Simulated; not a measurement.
# TiAu (Pm-3m): a soft mode frozen in, part 2 of 3

Which phase does TiAu (Pm-3m) fall into along its unstable mode, and how much energy does it gain?

DFT PBEsol, scalar-relativistic, plane waves, PAW; PAW set soft_1.

So far, highest frequency on the path or at a solved wavevector (cm⁻¹): step 2 (the dispersion) 224. Also lowest frequency on the path (cm⁻¹): step 2 -80.8.

**4. The mode frozen in, largest atomic shift 0.22 Å**

The atoms are moved along the unstable eigenvector, the largest shift by 0.22 Å, with the cell fixed.

Input file input.yaml:

```yaml
crystal:
  lattice:
    - [-3.2221917161, 0.0, 0.0]
    - [0.0, -3.2221917161, -3.2221917161]
    - [0.0, -3.2221917161, 3.2221917161]
  atoms:
    - { symbol: Ti, position: [0.5, 0.0295137802, 0.5295137802], spin: 0.53 }
    - { symbol: Ti, position: [0.5, 0.4704862198, -0.0295137802], spin: 0.53 }
    - { symbol: Au, position: [0.0, 0.5341382542, 0.4658617458] }
    - { symbol: Au, position: [0.0, 0.9658617458, 0.0341382542] }
kpoints:
  mp_grid: { grid: [14, 10, 10] }
hamiltonian:
  xc: pbesol
  pseudopotentials: { kind: paw, paw: { folder: soft_1 }, xc_functional: pbe }
scf:
  occupations: { method: gaussian, width: 0.15 }
output:
  forces: true
  stress: true
  eigenvalues: true
  populations: true
magnetization:
  spin_polarized: true
```

The run is started by

```bash
> dft run input.yaml --threads 4 --pin off --max-ram 10240MiB --backend cpu --events-out ev --progress --plain --runs-dir out
```

Numbers of over 12 decimals in the logs are rounded to 6 here.

What it wrote:

```text
[...]
Crystal: 4 atoms, lattice volume = 66.909 Å³
Basis set: ecut = 420 eV, 1275 PW (Γ), exchange–correlation on 48×64×64 points (8 copies of the dense FFT grid, shifted against one another)
Bands: 38, of which v1, the nominal top of the filled ones, is band 31 counted from 1 (30 counted from 0)
Symmetry: 8 space group operations
[...]
k-point 247 ↓: bands = [... 27 lower, 15.6996, 17.2857, 17.3948, 17.5411, 17.6417, 18.8283, 18.9009, 19.7664, ... 3 higher]
--- Löwdin populations: 4 sites ---
  site symbol       q [e]    m [muB]
     0     Ti     11.8630     0.7367
     1     Ti     11.8630     0.7367
     2     Au     18.7137     0.0197
     3     Au     18.7137     0.0197
  spilling = 0.013656 (of n_electrons = 62.000000)
[key lines of the parts left out:]
SCF converged after 12 iterations
Magnetization: 1.5649 μB (31.7824 up, 30.2176 down)
Free energy (F): -30967.034524 eV
Fermi energy:    17.710795 eV
P = ⅓ Tr σ = -0.8028 GPa (-8.028 kbar)
```

The job ended after 41 s (4 threads of Intel Xeon Platinum 8259CL at 2.50GHz (Skylake/Cascade Lake), shared host; peak memory 1.1 GiB).

Numbers from this step:

| Quantity | Value |
| --- | --- |
| magnetization | 1.565 μB |
| absolute magnetization | 1.573 μB |
| site moments | 0.5903, 0.5903, 0.04180, 0.04180 μB |
| pressure | -0.8028 GPa |
| energy from the undistorted cell | -37.12 meV/atom |

The energy, extrapolated to zero smearing, is -37.12 meV/atom against the undistorted cell.

The run ends at a pressure of -0.80 GPa, with forces up to 0.080 eV/Å.

**5. Energy along the mode, all amplitudes (two of the runs are shown above)**

An imaginary frequency means negative curvature, so the energy should fall and then rise again as anharmonic terms take over.

This step gave:

```yaml
depth_at_the_lowest_point_sampled: 37.12 meV/atom
largest_atomic_shift_at_that_point: 0.22 Å
```

Energy from the parent against largest atomic shift:

```tsv
largest atomic shift (Å)	energy from the parent (meV/atom)
0.000	0
0.040	-2.29
0.080	-8.71
0.140	-22.9
0.220	-37.1
0.320	-4.66
0.450	261
```

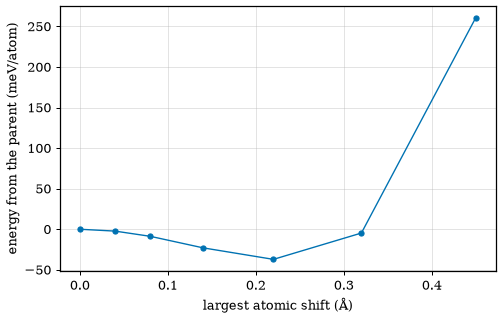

Energy from the parent, plotted against largest atomic shift.

Displacement at unit largest shift by atom:

```tsv
atom	x (Å)	y (Å)	z (Å)	size
Ti1	0.00	-0.86	0.00	0.86
Ti2	0.00	0.86	0.00	0.86
Au3	0.00	0.00	-1.00	1.00
Au4	0.00	0.00	1.00	1.00
```

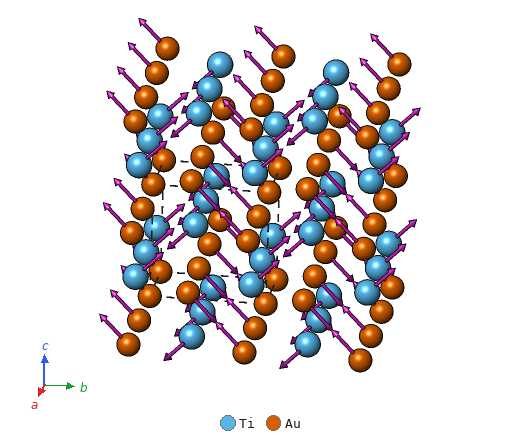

Displacement at unit largest shift as arrows, the longest 1 Å. 3×2×2 cells are drawn. Some periodic images of atoms are drawn too.

The lowest of the steps tried is at 0.22 Å, 37.1 meV/atom below the parent; the bottom of the well need not coincide with a step.

**6. Relaxation from the frozen mode**

Starting from the lowest point found, all atoms and the cell are let go, so that strain and other modes of the same symmetry can join in.

input.yaml: that of step 4 with these lines changed.

```diff
@@ -24 +24,6 @@
   spin_polarized: true
+relax:
+  adjacent_minimum: "off"
+  f_tol: 0.002
+  max_steps: 120
+  cell: { stress_tol: 0.03 }
```

What it wrote:

```text
[...]
Crystal: 4 atoms, lattice volume = 66.909 Å³
Basis set: ecut = 420 eV, 1275 PW (Γ), exchange–correlation on 48×64×64 points (8 copies of the dense FFT grid, shifted against one another)
Bands: 38, of which v1, the nominal top of the filled ones, is band 31 counted from 1 (30 counted from 0)
Symmetry: 8 space group operations
[...]
k-points: 248 of 1400
[...]
Starting moments: Σ|m| = 1.06 μB on 2 of 4 sites
[...]
SCF iter   1: F=—  HF=-30973.165000 eV  |F-HF|=—  |Δ(HF+E_count)|=         —  Δρ=1.32e-1 (↑1.30e-1 ↓1.32e-1)  dr2=8.11e1  dr2_m=1.14e-2  M=0.816 μB ∫|m|=0.901 μB  β_m=0.30  ethr=3.10e-3  ⟨swp⟩=3.6  Hψ=54885  notcnv=0
[...]
SCF iter  16: F=-30967.034524 eV  HF=-30967.034524 eV  |F-HF|=1.09e-11  |Δ(HF+E_count)|=  3.64e-12  Δρ=8.49e-9 (↑8.49e-9 ↓5.63e-9)  dr2=1.62e-13  dr2_m=2.26e-15  M=1.565 μB ∫|m|=1.572 μB  ethr=1.00e-12  ⟨swp⟩=1.0  Hψ=39680  notcnv=0
SCF 1 converged in 16 iterations: F = -30967.034524 eV  dr2 = 1.62e-13
[...]
relax step   1: F+E_penalty+E_count = -30967.03452440 eV  Δ(F+E_penalty+E_count) = +0.000e0 eV  max|allowed force component| = 8.029e-2 eV/Å  Δτ_max = 0.0000 Å  P = -0.803 GPa  Ω = 66.909 Å³  (16 SCF iters, dr2 threshold 1.00e-7 eV, accepted)
Crystal: 4 atoms, lattice volume = 65.752 Å³
Basis set: ecut = 420 eV, 1295 PW (Γ), exchange–correlation on 48×64×64 points (8 copies of the dense FFT grid, shifted against one another)
[...]
SCF iter  10: F=-30967.118505 eV  HF=-30967.118505 eV  |F-HF|=7.28e-12  |Δ(HF+E_count)|=  1.67e-10  Δρ=2.40e-7 (↑2.40e-7 ↓1.71e-7)  dr2=4.04e-11  dr2_m=1.38e-11  M=1.634 μB ∫|m|=1.646 μB  ethr=1.00e-12  ⟨swp⟩=1.0  Hψ=50027  notcnv=0
[...]
SCF 2 converged in 10 iterations: F = -30967.118505 eV  dr2 = 4.04e-11
[...]
relax step   2: F+E_penalty+E_count = -30967.11850501 eV  Δ(F+E_penalty+E_count) = -8.398e-2 eV  max|allowed force component| = 1.939e-1 eV/Å  Δτ_max = 0.0338 Å  P = +1.039 GPa  Ω = 65.752 Å³  energy of the carried Pulay correction = +3.063e-4 eV  (10 SCF iters, dr2 threshold 4.00e-7 eV, accepted)
Crystal: 4 atoms, lattice volume = 66.224 Å³
[...]
SCF iter   8: F=-30967.126488 eV  HF=-30967.126488 eV  |F-HF|=8.68e-8  |Δ(HF+E_count)|=   1.99e-7  Δρ=4.68e-6 (↑4.68e-6 ↓3.90e-6)  dr2=9.35e-8  dr2_m=6.50e-10  M=1.685 μB ∫|m|=1.698 μB  ethr=4.89e-11  ⟨swp⟩=1.9  Hψ=53959  notcnv=0
[...]
SCF 3 converged in 8 iterations: F = -30967.126488 eV  dr2 = 9.35e-8
relax step   3: F+E_penalty+E_count = -30967.12648779 eV  Δ(F+E_penalty+E_count) = -7.983e-3 eV  max|allowed force component| = 8.016e-2 eV/Å  Δτ_max = 0.0330 Å  P = -0.332 GPa  Ω = 66.224 Å³  energy of the carried Pulay correction = +1.806e-4 eV  (8 SCF iters, dr2 threshold 4.00e-7 eV, accepted)
[...]
relax step   4: F+E_penalty+E_count = -30967.13016873 eV  Δ(F+E_penalty+E_count) = -3.681e-3 eV  max|allowed force component| = 2.500e-2 eV/Å  Δτ_max = 0.0052 Å  P = -0.178 GPa  Ω = 66.131 Å³  energy of the carried Pulay correction = +2.054e-4 eV  (6 SCF iters, dr2 threshold 4.00e-7 eV, accepted)
[...]
relax step   5: F+E_penalty+E_count = -30967.13343236 eV  Δ(F+E_penalty+E_count) = -3.264e-3 eV  max|allowed force component| = 1.423e-2 eV/Å  Δτ_max = 0.0061 Å  P = +0.203 GPa  Ω = 65.847 Å³  energy of the carried Pulay correction = +2.810e-4 eV  (8 SCF iters, dr2 threshold 4.00e-7 eV, accepted)
[...]
relax step   6: F+E_penalty+E_count = -30967.13384600 eV  Δ(F+E_penalty+E_count) = -4.136e-4 eV  max|allowed force component| = 6.613e-3 eV/Å  Δτ_max = 0.0015 Å  P = -0.006 GPa  Ω = 65.883 Å³  energy of the carried Pulay correction = +2.714e-4 eV  (8 SCF iters, dr2 threshold 2.37e-7 eV, accepted)
[...]
relax step   7: F+E_penalty+E_count = -30967.13387353 eV  Δ(F+E_penalty+E_count) = -2.752e-5 eV  max|allowed force component| = 2.100e-4 eV/Å  Δτ_max = 0.0004 Å  P = -0.006 GPa  Ω = 65.870 Å³  energy of the carried Pulay correction = +2.748e-4 eV  (7 SCF iters, dr2 threshold 5.02e-9 eV, accepted)
Basis set: ecut = 420 eV, 1277 PW (Γ), exchange–correlation on 40×64×64 points (8 copies of the dense FFT grid, shifted against one another)
[...]
SCF iter  10: F=-30967.133696 eV  HF=-30967.133696 eV  |F-HF|=1.46e-11  |Δ(HF+E_count)|=  1.82e-11  Δρ=9.07e-9 (↑5.16e-9 ↓9.07e-9)  dr2=1.73e-13  dr2_m=4.16e-15  M=1.488 μB ∫|m|=1.499 μB  ethr=1.00e-12  ⟨swp⟩=3.0  Hψ=62540  notcnv=0
SCF 8 converged in 10 iterations: F = -30967.133696 eV  dr2 = 1.73e-13
relax step   8: F+E_penalty+E_count = -30967.13369553 eV  Δ(F+E_penalty+E_count) = +1.780e-4 eV  max|allowed force component| = 1.643e-4 eV/Å  Δτ_max = 0.0000 Å  P = -0.011 GPa  Ω = 65.870 Å³  stress off target by 2.33e-2 GPa  SCF on the basis re-selected at this cell (its energy is not comparable with the rows above)  (10 SCF iters)
basis re-selected at this cell: Δ(F+E_penalty+E_count) = +1.780e-4 eV, ΔP = -0.005 GPa vs the last step (what re-selecting the basis moved, of the pressure what is left beyond the Pulay correction that the steps carried, after the strain that the cell walked since its last selection, with what the two solves' SCF thresholds leave and, on support functions, any second-order correction that the steps lacked; it is no measure of the basis error at this ecutwfc). The dense FFT grid was sized anew with the basis: this SCF ran on 20×32×32 points, the steps before it on 24×32×32, so part of this shift can come from that change (see relax.cell in the input reference). [rest of the remark cut]
SCF converged after 10 iterations
Magnetization: 1.4880 μB (31.7440 up, 30.2560 down)
Absolute magnetization: 1.4988 μB (∫|ρ↑−ρ↓|, with the PAW one-centre terms)
[...]
Per-site moments (μB) at R_I (Å): [(0.567838, 1.127977), (0.567838, 1.127977), (0.034874, 1.153915), (0.034874, 1.153915)]
Free energy (F): -30967.133696 eV
[...]
Internal energy: -30967.084023 eV  (E = F + TS)
E sigma→0 (E₀):  -30967.108859 eV
Entropy (-TS):   -0.049673 eV (-12.418 meV/atom)
Fermi energy:    18.051476 eV
[...]
--- Forces (eV/Å), atoms counted from 1 ---
  atom   1  Ti     0.00000000    -0.00016434     0.00000000
  atom   2  Ti     0.00000000     0.00016434     0.00000000
  atom   3  Au     0.00000000     0.00000000    -0.00003354
  atom   4  Au     0.00000000     0.00000000     0.00003354
  max |Σ_I F_I| component: 6.78e-21 eV/Å
--- Stress (GPa, compression-positive) ---
       -0.023262       0.000000       0.000000
        0.000000      -0.003467       0.000000
        0.000000       0.000000      -0.006481
  P = ⅓ Tr σ = -0.0111 GPa (-0.111 kbar)
--- Band table (eV; the first three rows and the last of 496) ---
  k-point 0 ↑: bands = [... 27 lower, 15.2306, 16.9931, 17.1067, 17.6236, 17.8373, 17.8503, 19.4578, 19.7575, ... 3 higher]
  k-point 1 ↑: bands = [... 27 lower, 15.0861, 16.9367, 17.1569, 17.5676, 17.7608, 17.9470, 19.5444, 19.7229, ... 3 higher]
  k-point 2 ↑: bands = [... 27 lower, 14.6662, 16.7670, 17.3831, 17.4575, 17.7075, 18.0128, 19.6206, 19.7346, ... 3 higher]
  k-point 247 ↓: bands = [... 27 lower, 16.5406, 17.7744, 17.9080, 18.0214, 18.1819, 19.3430, 19.4963, 19.9796, ... 3 higher]
--- Relaxed structure (7 steps of the walk, 7 accepted, 1 SCFs on fresh bases) ---
  F+E_penalty+E_count = -30967.13369553 eV   max|allowed force component| = 1.643e-4 eV/Å   (the final SCF, on the basis selected at the relaxed cell)
  cell:  # Å, volume = 65.8701 Å³
    - [-2.979827, 0.0, 0.0]
    - [0.0, -3.267412, -3.382701]
    - [0.0, -3.267412, 3.382701]
  atoms:
    - { symbol: Ti, position: [0.5, 0.040776, 0.540776] }
    - { symbol: Ti, position: [0.5, 0.459224, -0.040776] }
    - { symbol: Au, position: [0, 0.541236, 0.458764] }
    - { symbol: Au, position: [0, 0.958764, 0.041236] }
--- Löwdin populations: 4 sites ---
  site symbol       q [e]    m [muB]
     0     Ti     11.8850     0.7105
     1     Ti     11.8850     0.7105
     2     Au     18.7037     0.0190
     3     Au     18.7037     0.0190
  spilling = 0.013267 (of n_electrons = 62.000000)
```

Wall time 4.8 min (4 threads); peak memory 1.1 GiB; 18 min of CPU time.

The steps of the relaxation:

```tsv
step	energy less that of the first step (eV)	largest force component (eV/Å)	pressure (GPa)	volume (Å³)
1	0.0000	0.0803	-0.80	66.91
2	-0.0840	0.1939	1.04	65.75
3	-0.0920	0.0802	-0.33	66.22
4	-0.0956	0.0250	-0.18	66.13
5	-0.0989	0.0142	0.20	65.85
6	-0.0993	0.0066	-0.01	65.88
7	-0.0994	0.0002	-0.01	65.87
8*	-0.0992	0.0002	-0.01	65.87
```

Relaxation steps marked * repeat the geometry before them on a plane-wave basis chosen anew for their cell, so energy and pressure can jump there.

Forces are held to the 8 operations that the run works with; a distortion that breaks them can't arise in this run.

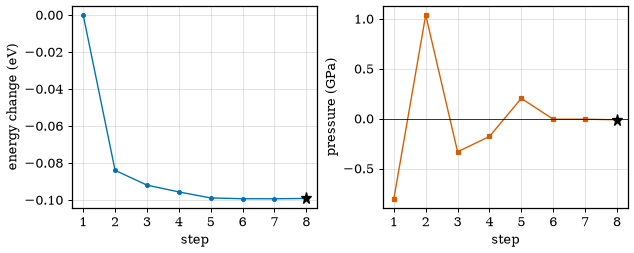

Energy and pressure along the relaxation. Stars mark steps on a basis chosen anew.

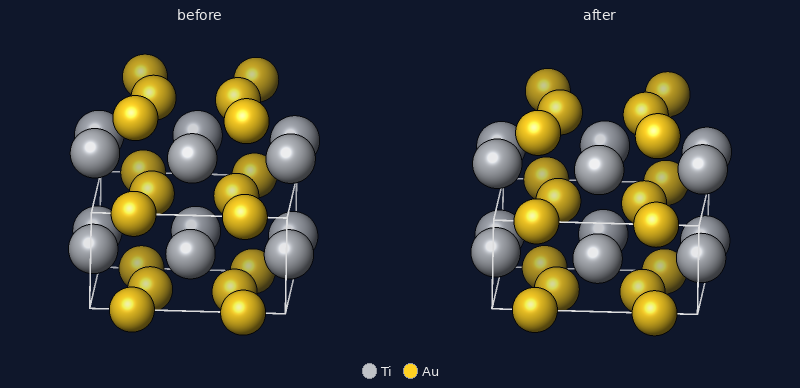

The structure before and after the relaxation, drawn at the same scale.

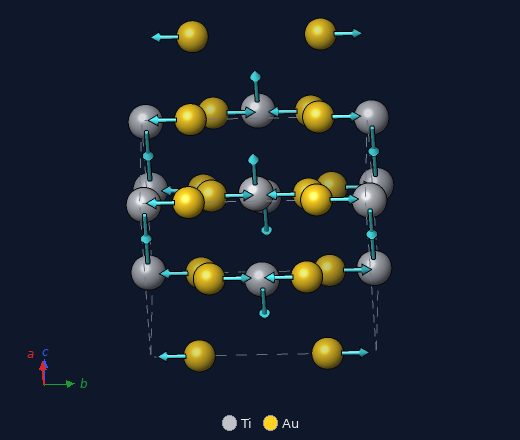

Displacements in the relaxation, exaggerated, measured against the changing cell; the longest in the cell stands for 0.07 Å. 1×1×2 conventional cells are drawn. Some periodic images of atoms are drawn too.

```tsv
conventional cell, symmetrised	before	after	change
a (Å)	6.444	6.535	+1.4 %
b (Å)	6.444	6.765	+5.0 %
c (Å)	3.222	2.980	-7.5 %
volume (Å³/atom)	16.73	16.47	-1.6 %
```

The atoms that moved most (Å, as changes of fractional coordinates times the final cell):

```tsv
atom	dx	dy	dz	length
Ti2	0.000	0.074	0.000	0.074
Ti1	0.000	-0.074	0.000	0.074
Au3	0.000	0.000	-0.048	0.048
Au4	0.000	0.000	0.048	0.048
```

Final coordinates:

```xyz
4
Lattice="-2.9798 0.0000 0.0000 0.0000 -3.2674 -3.3827 0.0000 -3.2674 3.3827" Properties=species:S:1:pos:R:3 pbc="T T T"
Ti   -1.4899   -1.9002    1.6914
Ti   -1.4899   -1.3672   -1.6914
Au    0.0000   -3.2674   -0.2790
Au    0.0000   -3.2674   -3.1037
```

Numbers from this step:

| Property | Result |
| --- | --- |
| magnetization | 1.488 μB |
| absolute magnetization | 1.499 μB |
| site moments | 0.5678, 0.5678, 0.03487, 0.03487 μB |
| pressure | -0.01107 GPa |
| volume per atom | 16.47 Å³ |

The distorted start has space group Cmmm; the relaxation ends in Cmmm.

**7. The new phase in its own primitive cell**

The relaxed structure is symmetrised, reduced to its primitive cell and relaxed tightly, as its phonons need.

input.yaml, the sections that differ from step 6:

```yaml
crystal:
  lattice:
    - [3.2674122196, -3.3827007822, 0.0]
    - [3.2674122196, 3.3827007822, 0.0]
    - [0.0, 0.0, 2.9798271386]
  atoms:
    - { symbol: Ti, position: [0.2907755851, 0.2907755851, 0.5], spin: 0.62 }
    - { symbol: Ti, position: [0.7092244149, 0.7092244149, 0.5], spin: 0.62 }
    - { symbol: Au, position: [0.2087642345, 0.7912357655, 0.0] }
    - { symbol: Au, position: [0.7912357655, 0.2087642345, 0.0] }
kpoints:
  mp_grid: { grid: [10, 10, 14] }
relax:
  adjacent_minimum: "off"
  f_tol: 0.001
  max_steps: 60
  cell: { stress_tol: 0.01 }
# hamiltonian, scf, output, magnetization: as in step 6
```

What it wrote:

```text
[...]
Crystal: 4 atoms, lattice volume = 65.870 Å³
Basis set: ecut = 420 eV, 1277 PW (Γ), exchange–correlation on 64×64×40 points (8 copies of the dense FFT grid, shifted against one another)
Bands: 38, of which v1, the nominal top of the filled ones, is band 31 counted from 1 (30 counted from 0)
Symmetry: 8 space group operations
[...]
- { symbol: Ti, position: [0.709185, 0.709185, 0.5] }
    - { symbol: Au, position: [0.208747, 0.791253, 0.0] }
    - { symbol: Au, position: [0.791253, 0.208747, 0.0] }
--- Löwdin populations: 4 sites ---
  site symbol       q [e]    m [muB]
     0     Ti     11.8854     0.7059
     1     Ti     11.8854     0.7059
     2     Au     18.7035     0.0188
     3     Au     18.7035     0.0188
  spilling = 0.013261 (of n_electrons = 62.000000)
[key lines of the parts left out:]
SCF converged after 6 iterations
Magnetization: 1.4779 μB (31.7389 up, 30.2611 down)
Free energy (F): -30967.133697 eV
Fermi energy:    18.055530 eV
P = ⅓ Tr σ = 0.0001 GPa (0.001 kbar)
```

Run time: 3.8 min. Hardware: 4 threads; peak memory 1.2 GiB; 14 min of CPU time.

Little changed from the start: no atom moved by 0.005 Å and no cell edge by 0.1 %.

This step gave:

```
magnetization          : 1.478 μB
absolute magnetization : 1.489 μB
site moments           : 0.5644, 0.5644, 0.03449, 0.03449 μB
pressure               : 1.01e-4 GPa
volume per atom        : 16.46 Å³
```

The largest force component left is 0.15 meV/Å and the pressure is 0.000 GPa, within the tolerances set. The cell now holds 16.46 Å³/atom.

(Part 2 of 3 ends here.)

[Logs are printed without paths, hosts, clocks, repeated set-up lines and the standing remarks that a program may print on its own settings, such as how far it seeks lower states.]

[Hosts, paths, dates, database ids (printed as entryN), source tags and the programs' standing remarks are cut or masked in the printed files.]
